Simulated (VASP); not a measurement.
# TaAs: electron bands

TaAs, tetragonal, space group I4₁md (No. 109); a = 3.443 Å and c = 11.731 Å. The bands below were computed with r²SCAN in VASP (11 × 11 × 11 k-points). Zero is the Fermi level.

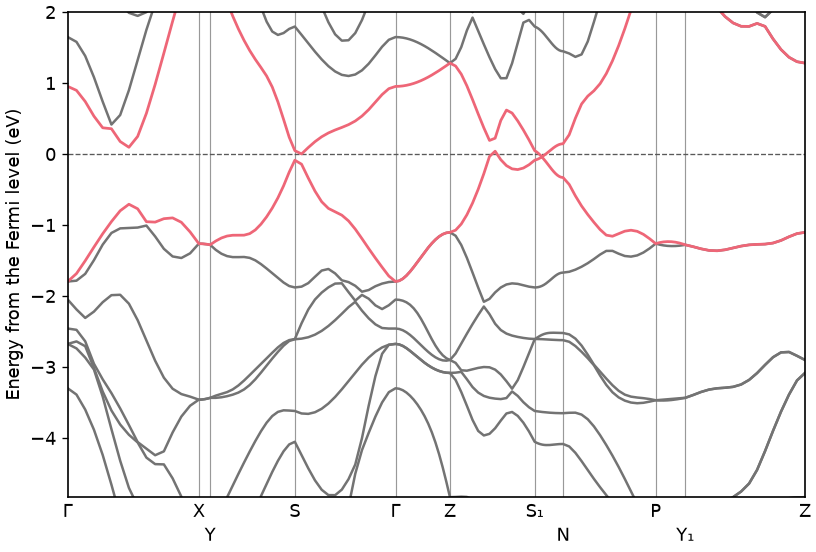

Two bands cross the Fermi level on these lines, so there is no gap. The lowest of them runs from −1.80 eV at Γ to 0.04 eV between S₁ and Z (about 47 % of the way from S₁). Another, higher up, runs from −0.04 eV between S₁ and N (about 27 % of the way from S₁) to 3.00 eV at P. The run leaves out spin–orbit coupling, which for Ta splits and shifts bands noticeably.

Measured cost: 5.8 min on 4 MPI ranks of Intel Xeon 6975P-C (Granite Rapids), shared host (VASP, SCF and bands, r2SCAN, TaAs, 4 atoms, k-mesh 11×11×11, cutoff 400 eV).
